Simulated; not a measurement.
## AlGaAs2N: single-point calculation

- system: AlGaAs2N (slab, 10 atoms in the cell)
- method: DFT PBE+D3(BJ), scalar-relativistic, plane waves, PAW, PAW set soft_1, no spin polarisation

The structure derives from a Materials Project entry. Figures and captions count atoms from 1; the log counts them from 0 in places.

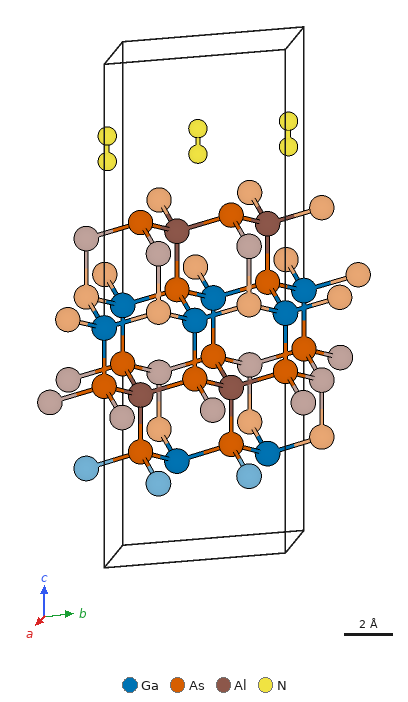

Fig. 1: The structure (ball-and-stick view of the 1 × 2 repeat of the cell, with the vacuum cut short, seen slightly off an axis; neighbours outside the cell are drawn fainter). An atom can appear more than once, as a periodic image.

## Input file
```yaml
crystal:
  lattice:
    - [4.0106007653, 0.0, 0.0]
    - [-2.0053003827, 3.4732821472, 0.0]
    - [0.0, 0.0, 29.2197891503]
  atoms:
    - { symbol: Ga, position: [0.3333333333, 0.6666666667, 0.1368935272] }
    - { symbol: As, position: [0.6666666667, 0.3333333333, 0.165227081] }
    - { symbol: Al, position: [0.6666666667, 0.3333333333, 0.2491975099] }
    - { symbol: As, position: [0.0, 0.0, 0.2767148897] }
    - { symbol: Ga, position: [0.0, 0.0, 0.3628614076] }
    - { symbol: As, position: [0.3333333333, 0.6666666667, 0.3899648395] }
    - { symbol: Al, position: [0.3333333333, 0.6666666667, 0.4762342211] }
    - { symbol: As, position: [0.6666666667, 0.3333333333, 0.503760964] }
    - { symbol: "N", position: [0.8333333333, 1.0, 0.6030087712] }
    - { symbol: "N", position: [0.8333333333, 1.0, 0.6406544912] }
basis:
  ecutwfc: 420
kpoints:
  mp_grid: { grid: [9, 9, 1] }
hamiltonian:
  xc: pbe
  pseudopotentials: { kind: paw, paw: { folder: soft_1 } }
  dispersion: d3bj
scf:
  occupations: { method: gaussian, width: 0.05 }
output:
  forces: true
  eigenvalues: true
efield:
  axis: 3
  dipole_correction: true
  ramp_width: 0.04
```

Launch command:
```bash
dft run input.yaml --threads 1 --pin off --max-ram 3072MiB --backend cpu --events-out ev --progress --plain --runs-dir out
```

## What the program printed
```
Engine: dft, aarch64-unknown-linux-gnu
Pseudopotentials: kind: paw
Pseudopotential: Ga, paw, valence charge 13, recommended cutoff 420 eV (normal), [file]
Pseudopotential: As, paw, valence charge 15, recommended cutoff 420 eV (normal), [file]
Pseudopotential: Al, paw, valence charge 3, recommended cutoff 420 eV (normal), [file]
Pseudopotential: N, paw, valence charge 5, recommended cutoff 420 eV (normal), [file]
Functional definition: PBE
  parameter kappa = 0.804
  parameter beta = 0.06672455060314922
  exchange = pbe_x(kappa = kappa, mu = beta*pi^2/3)
  correlation = pbe_c(beta = beta)
Crystal: 10 atoms, lattice volume = 407.030 Å³
Basis set: ecut = 420 eV, 8005 PW (Γ), exchange–correlation on 54×54×400 points (8 copies of the dense FFT grid, shifted against one another)
Bands: 62, of which v1, the nominal top of the filled ones, is band 51 counted from 1 (50 counted from 0)
Symmetry: 1 space group operations
Space group: P1 (ITA 1), of the structure as read, at distance tolerance 7.4e-5 Å
k-points: 41 of 81 (time reversal used)
Non-local potential: Ga, projectors of the file, l = 0: 2, l = 1: 2, l = 2: 3, l = 3: 1
Non-local potential: As, projectors of the file, l = 0: 2, l = 1: 2, l = 2: 3, l = 3: 1
Non-local potential: Al, projectors of the file, l = 0: 2, l = 1: 2, l = 2: 1
Non-local potential: N, projectors of the file, l = 0: 2, l = 1: 2, l = 2: 1
PAW form: soft (Blöchl's): semilocal exchange-correlation on the pseudo side does not see the compensation charge
PAW one-centre angular grid: Ga, 590 points (default); XC on 64 Gauss nodes
PAW one-centre angular grid: As, 590 points (default); XC on 64 Gauss nodes
PAW one-centre angular grid: Al, 110 points (default); XC on 64 Gauss nodes
PAW one-centre angular grid: N, 110 points (default); XC on 64 Gauss nodes
Initial wavefunctions: pseudopotential atomic-orbital guess
Functional: x = pbe(κ = 0.804, μ = 0.2195149727645171), c = pbe(β = 0.06672455060314922)
SCF iter   1: F=—  HF=-28839.597538 eV  |F-HF|=—  |Δ(HF+E_count)|=         —  Δρ=4.10e-2  dr2=2.08e1  ethr=3.10e-3  p=0.000 e·Å  D=1.49e-6 V/Å  ΔV_dip=-0.00 eV  dr2_dipole=1.10e1  V_vac-E_F(+/−)=6.09/6.09 eV  ⟨swp⟩=7.1  Hψ=10826  notcnv=0  defer=11
efield: sawtooth ramp at fractional position 0.8688 (placed from the atoms, in the widest stretch of the axis that holds none; the zero of the levels goes with the place), width 0.0400; the density the first Hamiltonian is built on has a dipole p = 0.000 e·Å; the dipole correction subtracts the counter field D = 1.49e-6 V/Å, which shifts the + side's vacuum level by -0.00 eV against the − side's; the planar-averaged density in the ramp window peaks in size at 5.4e-6 e/Å³
preconditioner: auto → Resta (q_TF=auto, 2.166 Å⁻¹)  ε∞=2.5  [insulator: Δε(μ)=1.273 eV  Ē_g=11.519 eV  σ=0.050 eV  W_gap=1.00  n_scr=86 (ndim 8)  ℏωp=14.3 eV  f_vac=0.432  D(μ)=0.00/eV (n_scr^D=0)  ε∞_Penn≈2.5  vacuum switching on, ρ_ref=9.6e-3 e/Å³]
SCF iter   2: F=—  HF=-28925.885784 eV  |F-HF|=—  |Δ(HF+E_count)|=    8.63e1  Δρ=1.48e-1  dr2=6.13e3  ethr=3.10e-3  p=-1.452 e·Å  D=-6.46e-1 V/Å  ΔV_dip=18.86 eV  dr2_dipole=7.17e3  V_vac-E_F(+/−)=14.23/-4.63 eV  ⟨swp⟩=20.9  Hψ=22266  notcnv=0  defer=170  recentre
preconditioner: auto → LDOS  [insulator: Δε(μ)=0.171 eV  Ē_g=9.624 eV  σ=0.050 eV  W_gap=0.84  n_scr=86 (ndim 8)  ℏωp=13.0 eV  f_vac=0.437  D(μ)=3.66/eV (n_scr^D=10)  ε∞_Penn≈2.8  β→1.0]
SCF iter   3: F=—  HF=-28839.371338 eV  |F-HF|=—  |Δ(HF+E_count)|=    8.65e1  Δρ=3.91e-2  dr2=1.98e1  ethr=3.10e-3  p=0.006 e·Å  D=2.55e-3 V/Å  ΔV_dip=-0.07 eV  dr2_dipole=1.08e1  V_vac-E_F(+/−)=5.97/6.05 eV  ⟨swp⟩=8.6  Hψ=12253  notcnv=0  defer=184
SCF iter   4: F=—  HF=-28838.827988 eV  |F-HF|=—  |Δ(HF+E_count)|=   5.43e-1  Δρ=3.74e-2  dr2=1.64e1  ethr=3.10e-3  p=-0.040 e·Å  D=-1.78e-2 V/Å  ΔV_dip=0.52 eV  dr2_dipole=8.76e0  V_vac-E_F(+/−)=6.23/5.71 eV  ⟨swp⟩=4.3  Hψ=3724  notcnv=0  defer=187
SCF iter   5: F=—  HF=-28838.750979 eV  |F-HF|=—  |Δ(HF+E_count)|=   7.70e-2  Δρ=3.43e-2  dr2=5.67e1  ethr=3.10e-3  p=-0.208 e·Å  D=-9.26e-2 V/Å  ΔV_dip=2.71 eV  dr2_dipole=3.59e1  V_vac-E_F(+/−)=6.84/4.13 eV  ⟨swp⟩=7.4  Hψ=5690  notcnv=0  defer=178  recentre
SCF iter   6: F=—  HF=-28838.401255 eV  |F-HF|=—  |Δ(HF+E_count)|=   3.50e-1  Δρ=3.47e-2  dr2=1.32e1  ethr=3.10e-3  p=-0.075 e·Å  D=-3.31e-2 V/Å  ΔV_dip=0.97 eV  dr2_dipole=6.95e0  V_vac-E_F(+/−)=6.37/5.40 eV  ⟨swp⟩=6.3  Hψ=4108  notcnv=0  defer=152
SCF iter   7: F=—  HF=-28837.695057 eV  |F-HF|=—  |Δ(HF+E_count)|=   7.06e-1  Δρ=2.61e-2  dr2=2.18e1  ethr=3.10e-3  p=-0.177 e·Å  D=-7.86e-2 V/Å  ΔV_dip=2.30 eV  dr2_dipole=1.33e1  V_vac-E_F(+/−)=6.56/4.27 eV  ⟨swp⟩=5.2  Hψ=4373  notcnv=0  defer=164
SCF iter   8: F=—  HF=-28837.823360 eV  |F-HF|=—  |Δ(HF+E_count)|=   1.28e-1  Δρ=2.20e-2  dr2=4.77e1  ethr=3.10e-3  p=-0.226 e·Å  D=-1.00e-1 V/Å  ΔV_dip=2.93 eV  dr2_dipole=3.27e1  V_vac-E_F(+/−)=6.18/3.27 eV  ⟨swp⟩=4.6  Hψ=4738  notcnv=0  defer=153  recentre
SCF iter   9: F=—  HF=-28837.315810 eV  |F-HF|=—  |Δ(HF+E_count)|=   5.08e-1  Δρ=1.71e-2  dr2=3.55e0  ethr=3.10e-3  p=-0.144 e·Å  D=-6.38e-2 V/Å  ΔV_dip=1.87 eV  dr2_dipole=1.57e0  V_vac-E_F(+/−)=6.06/4.22 eV  ⟨swp⟩=5.1  Hψ=3217  notcnv=0  defer=150
SCF iter  10: F=—  HF=-28837.444311 eV  |F-HF|=—  |Δ(HF+E_count)|=   1.29e-1  Δρ=1.65e-2  dr2=3.57e1  ethr=3.10e-3  p=-0.146 e·Å  D=-6.49e-2 V/Å  ΔV_dip=1.90 eV  dr2_dipole=2.38e1  V_vac-E_F(+/−)=5.42/3.55 eV  ⟨swp⟩=4.0  Hψ=4515  notcnv=0  defer=137  recentre
SCF iter  11: F=—  HF=-28837.138988 eV  |F-HF|=—  |Δ(HF+E_count)|=   3.05e-1  Δρ=3.89e-3  dr2=2.07e0  ethr=3.10e-3  p=-0.068 e·Å  D=-3.04e-2 V/Å  ΔV_dip=0.89 eV  dr2_dipole=1.73e0  V_vac-E_F(+/−)=4.96/4.09 eV  ⟨swp⟩=4.9  Hψ=2849  notcnv=0  defer=145
SCF iter  12: F=—  HF=-28837.097087 eV  |F-HF|=—  |Δ(HF+E_count)|=   4.19e-2  Δρ=2.67e-3  dr2=3.11e-1  ethr=2.02e-3  p=-0.109 e·Å  D=-4.83e-2 V/Å  ΔV_dip=1.41 eV  dr2_dipole=2.26e-1  V_vac-E_F(+/−)=5.50/4.10 eV  ⟨swp⟩=2.3  Hψ=3021  notcnv=0  defer=139
SCF iter  13: F=—  HF=-28837.099244 eV  |F-HF|=—  |Δ(HF+E_count)|=   2.16e-3  Δρ=3.60e-3  dr2=1.88e0  ethr=3.05e-4  p=-0.106 e·Å  D=-4.71e-2 V/Å  ΔV_dip=1.38 eV  dr2_dipole=1.52e0  V_vac-E_F(+/−)=5.51/4.13 eV  ⟨swp⟩=4.1  Hψ=3531  notcnv=0  defer=147  recentre
SCF iter  14: F=—  HF=-28837.082545 eV  |F-HF|=—  |Δ(HF+E_count)|=   1.67e-2  Δρ=2.56e-3  dr2=1.61e-1  ethr=3.05e-4  p=-0.150 e·Å  D=-6.66e-2 V/Å  ΔV_dip=1.95 eV  dr2_dipole=8.28e-2  V_vac-E_F(+/−)=5.89/3.95 eV  ⟨swp⟩=4.6  Hψ=4621  notcnv=0  defer=142
SCF iter  15: F=—  HF=-28837.077628 eV  |F-HF|=—  |Δ(HF+E_count)|=   4.92e-3  Δρ=1.36e-3  dr2=1.77e-1  ethr=1.57e-4  p=-0.155 e·Å  D=-6.91e-2 V/Å  ΔV_dip=2.02 eV  dr2_dipole=1.04e-1  V_vac-E_F(+/−)=5.90/3.88 eV  ⟨swp⟩=2.3  Hψ=2719  notcnv=0  defer=148
SCF iter  16: F=—  HF=-28837.076947 eV  |F-HF|=—  |Δ(HF+E_count)|=   6.82e-4  Δρ=1.24e-3  dr2=2.23e-1  ethr=1.57e-4  p=-0.169 e·Å  D=-7.53e-2 V/Å  ΔV_dip=2.20 eV  dr2_dipole=1.46e-1  V_vac-E_F(+/−)=5.92/3.72 eV  ⟨swp⟩=1.5  Hψ=2456  notcnv=0  defer=151
SCF iter  17: F=—  HF=-28837.075480 eV  |F-HF|=—  |Δ(HF+E_count)|=   1.47e-3  Δρ=4.63e-4  dr2=3.23e-2  ethr=1.57e-4  p=-0.171 e·Å  D=-7.58e-2 V/Å  ΔV_dip=2.22 eV  dr2_dipole=2.16e-2  V_vac-E_F(+/−)=5.92/3.70 eV  ⟨swp⟩=1.5  Hψ=2422  notcnv=0  defer=147
SCF iter  18: F=—  HF=-28837.075161 eV  |F-HF|=—  |Δ(HF+E_count)|=   3.19e-4  Δρ=1.51e-4  dr2=1.48e-4  ethr=3.17e-5  p=-0.172 e·Å  D=-7.66e-2 V/Å  ΔV_dip=2.24 eV  dr2_dipole=1.55e-6  V_vac-E_F(+/−)=5.91/3.67 eV  ⟨swp⟩=1.2  Hψ=2425  notcnv=0  defer=145
SCF iter  19: F=—  HF=-28837.075142 eV  |F-HF|=—  |Δ(HF+E_count)|=   1.92e-5  Δρ=3.20e-5  dr2=2.94e-5  ethr=1.45e-7  p=-0.173 e·Å  D=-7.67e-2 V/Å  ΔV_dip=2.24 eV  dr2_dipole=9.73e-6  V_vac-E_F(+/−)=5.90/3.66 eV  ⟨swp⟩=2.0  Hψ=3100  notcnv=0  defer=144
SCF iter  20: F=—  HF=-28837.075108 eV  |F-HF|=—  |Δ(HF+E_count)|=   3.34e-5  Δρ=1.69e-5  dr2=5.74e-6  ethr=2.88e-8  p=-0.173 e·Å  D=-7.68e-2 V/Å  ΔV_dip=2.24 eV  dr2_dipole=5.74e-7  V_vac-E_F(+/−)=5.90/3.66 eV  ⟨swp⟩=1.8  Hψ=2561  notcnv=0  defer=144
SCF iter  21: F=—  HF=-28837.075108 eV  |F-HF|=—  |Δ(HF+E_count)|=   1.85e-7  Δρ=9.34e-6  dr2=1.78e-6  ethr=5.62e-9  p=-0.173 e·Å  D=-7.69e-2 V/Å  ΔV_dip=2.25 eV  dr2_dipole=2.14e-8  V_vac-E_F(+/−)=5.90/3.65 eV  ⟨swp⟩=2.0  Hψ=3636  notcnv=0  defer=144
SCF iter  22: F=—  HF=-28837.075108 eV  |F-HF|=—  |Δ(HF+E_count)|=   5.81e-8  Δρ=5.18e-6  dr2=4.71e-7  ethr=1.75e-9  p=-0.173 e·Å  D=-7.69e-2 V/Å  ΔV_dip=2.25 eV  dr2_dipole=7.55e-8  V_vac-E_F(+/−)=5.90/3.65 eV  ⟨swp⟩=2.0  Hψ=3634  notcnv=0  defer=144
SCF iter  23: F=—  HF=-28837.075108 eV  |F-HF|=—  |Δ(HF+E_count)|=   3.75e-8  Δρ=2.70e-6  dr2=2.93e-7  ethr=4.62e-10  p=-0.173 e·Å  D=-7.68e-2 V/Å  ΔV_dip=2.25 eV  dr2_dipole=6.15e-8  V_vac-E_F(+/−)=5.90/3.65 eV  ⟨swp⟩=2.1  Hψ=3650  notcnv=0  defer=144
SCF iter  24: F=-28837.075108 eV  HF=-28837.075108 eV  |F-HF|=1.62e-8  |Δ(HF+E_count)|=   1.65e-8  Δρ=1.78e-6  dr2=2.45e-8  ethr=9.80e-11  p=-0.173 e·Å  D=-7.68e-2 V/Å  ΔV_dip=2.25 eV  dr2_dipole=5.79e-9  V_vac-E_F(+/−)=5.90/3.65 eV  ⟨swp⟩=16.1  Hψ=16327  notcnv=0
SCF 1 converged in 24 iterations: F = -28837.075108 eV  dr2 = 2.45e-8
  greatest PAW one-centre occupation: 0.999 electrons in one spin orbital (limit 2), on the As atom at site 7 (counted from 0), in its partial waves of l = 2
```

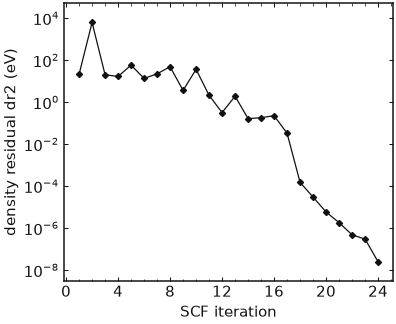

Fig. 2: Convergence of the self-consistent field: density residual dr2 against the SCF iteration. The residual falls unevenly and jumps up by a factor of two or more 5 times on the way down.

```
SCF converged after 24 iterations
Free energy (F): -28837.075108 eV
Harris-Foulkes:  -28837.075108 eV  (|F-HF|=1.62e-8)
Internal energy: -28837.059897 eV  (E = F + TS)
E sigma→0 (E₀):  -28837.067503 eV
Entropy (-TS):   -0.015211 eV (-1.521 meV/atom)
Fermi energy:    0.955511 eV
Dipole field:    D = -0.076768 V/Å  (p = -0.172682 e·Å, saw-weighted, corrected)
Work function:   Φ+ = 5.8960 eV   Φ− = 3.6528 eV
Levels:          The Fermi level and band energies are counted from a zero that moves with the ramp; work functions are not
--- Per-component energies (eV) ---
  E_band       = -1857.522863
  E_kinetic    = 903.097752
  E_local      = -87855.826164  (includes V_loc(G=0)·N_el)
  E_nonlocal   = -1667.067208
  E_hartree    = 44340.999278
  E_xc         = -595.734162
  E_vxc        = -606.098672  (∫ρ·V_xc dr)
  E_paw        = -13227.409937  (= ΣΔE_a)
  E_vpaw       = -1303.004290  (= ΣTr[D̂ρ^β])
  E_aug_tail   = 0.001188  (compensation charges beyond the density's cutoff)
  E_efield     = 0.006628  (sawtooth field / dipole correction)
  E_vefield    = -10.593515  (∫n·V_field dr)
  E_ewald      = 29267.125521
  E_disp       = -2.252794  (pairwise vdW)
  E_smearing   = -0.015211  (= −TS)
  E_closure    = 0.000000  (closes the sum)
  Σ components = -28837.075108   (vs F -28837.075108, Δ=0.00e0)
--- Forces (eV/Å), atoms counted from 1 ---
  atom   1  Ga     0.00553063    -0.00191140     0.22925415
  atom   2  As    -0.00777427     0.00124253    -0.59524555
  atom   3  Al    -0.00128848     0.00062272     0.49478698
  atom   4  As     0.00801340     0.00060311    -0.12083870
  atom   5  Ga    -0.00413254    -0.00005286    -0.00685045
  atom   6  As     0.01714564     0.00167868     0.01007559
  atom   7  Al     0.00020395     0.00306567     0.05819381
  atom   8  As    -0.06734350     0.02630600    -0.11688905
  atom   9  N      0.07052467    -0.04619863    -0.36768238
  atom  10  N     -0.02088191     0.01464573     0.41508568
  max |Σ_I F_I| component: 1.10e-4 eV/Å
--- Band table (eV; the first three rows and the last of 41) ---
  k-point 0: bands = ["-34.8455", "-34.8325", "-34.8325", "-34.8205", "-34.8203", "-34.2423", "-34.2305", "-34.2304", "-34.2120", "-34.2119", "-34.0240", "-34.0236", "-34.0053", "-34.0028", "-34.0025", "-33.1385", "-33.1352", "-33.1326", "-33.1281", "-33.1229", "-21.7252", "-14.3705", "-14.3222", "-14.3220", "-14.2649", "-14.2647", "-13.7842", "-13.7131", "-13.7126", "-13.6572", "-13.6572", "-11.7251", "-11.1676", "-10.4364", "-9.4984", "-7.0906", "-5.0283", "-4.9718", "-4.9690", "-4.0104", "-3.7125", "-1.6820", "-0.4712", "-0.4710", "-0.0773", "-0.0770", "0.2219", "0.5066", "0.5067", "1.1271", "1.1285", "1.4314", "1.9879", "2.3126", "3.0414", "3.8284", "4.6274", "4.6293", "4.6298", "4.8128", "4.8193", "5.0790"]
  k-point 1: bands = ["-34.8454", "-34.8326", "-34.8325", "-34.8205", "-34.8201", "-34.2423", "-34.2305", "-34.2304", "-34.2120", "-34.2118", "-34.0239", "-34.0235", "-34.0052", "-34.0028", "-34.0025", "-33.1384", "-33.1351", "-33.1326", "-33.1280", "-33.1228", "-21.7227", "-14.3720", "-14.3245", "-14.3212", "-14.2659", "-14.2622", "-13.7830", "-13.7177", "-13.7105", "-13.6585", "-13.6561", "-11.6099", "-11.0555", "-10.3388", "-9.4018", "-7.0786", "-5.0232", "-4.9816", "-4.9726", "-3.9749", "-3.7384", "-1.9501", "-1.2943", "-0.9741", "-0.7096", "-0.5732", "-0.2499", "0.2721", "0.3046", "0.7854", "0.9731", "1.4903", "2.6742", "3.1051", "3.6104", "4.2251", "4.5178", "4.7251", "4.7951", "4.8247", "4.8921", "4.9553"]
  k-point 2: bands = ["-34.8452", "-34.8327", "-34.8324", "-34.8205", "-34.8198", "-34.2420", "-34.2306", "-34.2305", "-34.2120", "-34.2114", "-34.0238", "-34.0232", "-34.0050", "-34.0029", "-34.0025", "-33.1383", "-33.1350", "-33.1326", "-33.1279", "-33.1227", "-21.7163", "-14.3801", "-14.3259", "-14.3194", "-14.2685", "-14.2552", "-13.7827", "-13.7269", "-13.7052", "-13.6617", "-13.6524", "-11.2823", "-10.7398", "-10.0683", "-9.1338", "-7.0487", "-5.1397", "-5.0040", "-4.9299", "-4.1035", "-3.8593", "-2.9942", "-2.4265", "-2.0367", "-1.3424", "-1.1756", "-0.6549", "-0.5910", "-0.1108", "0.6159", "0.8093", "1.3127", "2.8269", "3.2907", "3.6337", "4.2160", "4.4651", "4.7344", "4.8179", "5.0938", "5.4258", "5.5758"]
  k-point 40: bands = ["-34.8449", "-34.8329", "-34.8325", "-34.8204", "-34.8193", "-34.2417", "-34.2308", "-34.2305", "-34.2119", "-34.2108", "-34.0237", "-34.0228", "-34.0047", "-34.0031", "-34.0026", "-33.1383", "-33.1346", "-33.1328", "-33.1277", "-33.1223", "-21.7053", "-14.3993", "-14.3211", "-14.3184", "-14.2712", "-14.2435", "-13.7903", "-13.7320", "-13.7003", "-13.6652", "-13.6449", "-10.5104", "-10.0500", "-9.4992", "-8.5782", "-6.9957", "-5.6502", "-5.2940", "-5.1679", "-5.0657", "-4.5701", "-3.7755", "-3.4864", "-2.6311", "-2.1512", "-1.8463", "-1.5626", "-1.1802", "-0.8517", "-0.3050", "0.8718", "1.0088", "2.9297", "3.4817", "3.7278", "3.8801", "4.1915", "4.4775", "4.6762", "5.1839", "5.2928", "5.6908"]
```

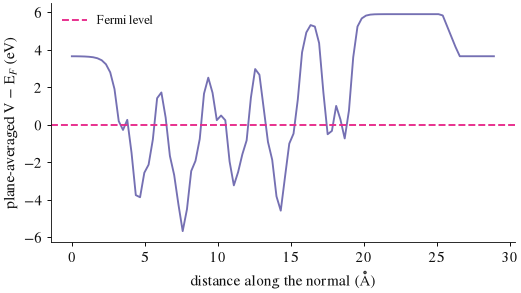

Fig. 3: Plane average of the electrostatic potential energy of an electron across the cell, from the Fermi level. The vacuum level lies 5.90 eV above the Fermi level on the upper side and 3.65 eV on the lower.

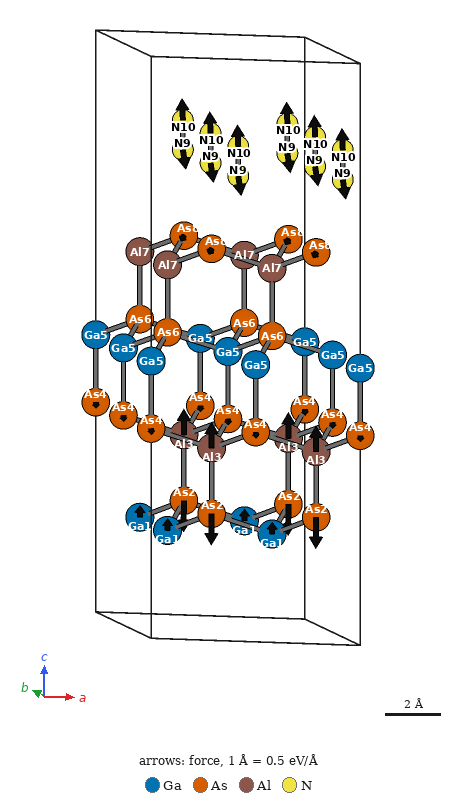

Fig. 4: Forces on the atoms as black arrows (ball-and-stick view of the 2 × 2 repeat of the cell, with the vacuum cut short, seen slightly off an axis; atoms are numbered from 1 in the order of the input); the smallest are left out. The largest act on As2 (0.60 eV/Å); Al3 (0.49 eV/Å); N10 (0.42 eV/Å); N9 (0.38 eV/Å), among others. The geometry is not a stationary point of this energy.

## Results in brief

| quantity | value |
| --- | --- |
| outcome | converged |
| electrons treated | 102 |
| free energy | −28837.0751 eV |
| work function, top face | 5.90 eV |
| work function, bottom face | 3.65 eV |
| Fermi energy | 0.956 eV |
| gap on the k-point mesh | none (metallic) |
| work function (upper face) | 5.90 eV |
| largest force (length of the vector) | 0.595 eV/Å |
| hardware | 1 thread of Arm Neoverse V2, 24 GiB of memory available, shared host |
| wall time | 3.9 min |
| peak memory | 0.98 GiB |
